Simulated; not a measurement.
# LaAs: phonon dispersion

LaAs, cubic, space group Fm3̄m (No. 225), a = 6.110 Å. The plot shows phonons computed with PBEsol from force constants that density-functional perturbation theory gave on 4 × 4 × 4 wavevectors (a plane-wave cutoff of 420 eV and 12 × 12 × 12 k-points), at the computed lattice constants. The density of states beside it is slightly smoothed.

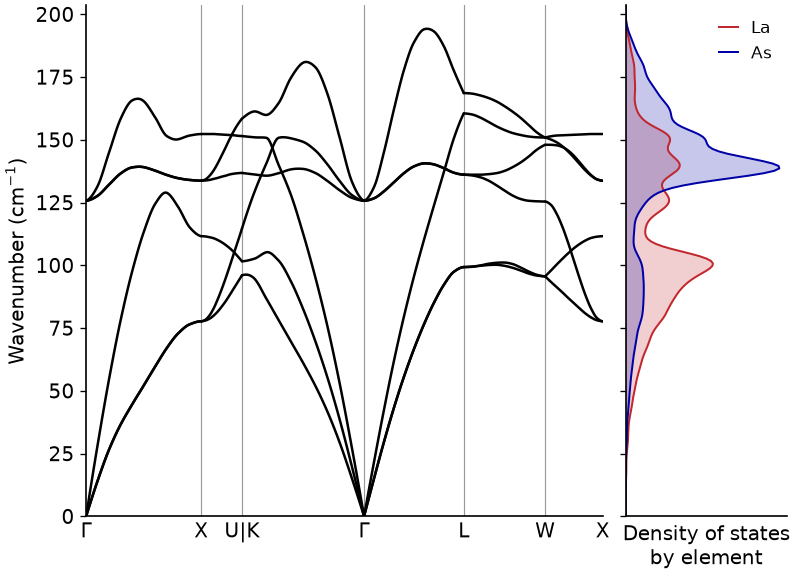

The primitive cell holds two atoms, which makes six branches: three acoustic ones and three optical ones. In the lowest 30 % of the frequency range La has 67 % of the density of states, in the highest quarter As has 70 %. The slopes of the acoustic branches next to Γ give speeds of sound towards X of 2.6 km/s for the two transverse waves and 5.2 km/s for the longitudinal one. Along Γ–X, for example, the two lowest branches coincide: they are the transverse acoustic pair, which reaches 77.7 cm⁻¹ at X.

Measured cost: 6.9 min on 4 threads of Arm Neoverse V1, shared host (DFPT phonons, PBEsol, LaAs, 2 atoms, k-mesh 12×12×12, cutoff 420 eV, q-mesh 4×4×4).
